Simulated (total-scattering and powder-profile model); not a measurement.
# Thermal motion in the pair distribution function of EuAl₄

EuAl₄ in the tetragonal space group I4/mmm, with a = 4.336 Å and c = 11.192 Å (computed by DFT). G(r) was computed for X-rays from the same positions with three strengths of thermal motion, and cut at Q = 18 Å⁻¹.

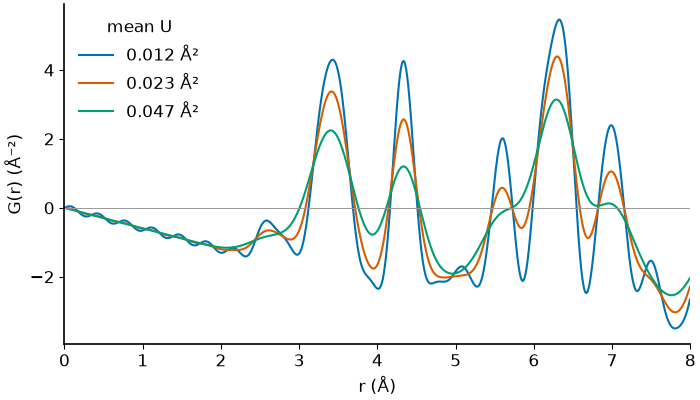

The highest peak shown, at 6.32 Å, sinks from 5.5 to 3.1 Å⁻² as the mean square displacement of the atoms (along one direction) goes from 0.012 to 0.047 Å². A pair's distance spreads by the displacements of both atoms, so its peak has the variance Uᵢ + Uⱼ; the number of pairs, and with it the area, stays. The model lets near neighbours move partly together, which keeps the first peaks sharper than the far ones.
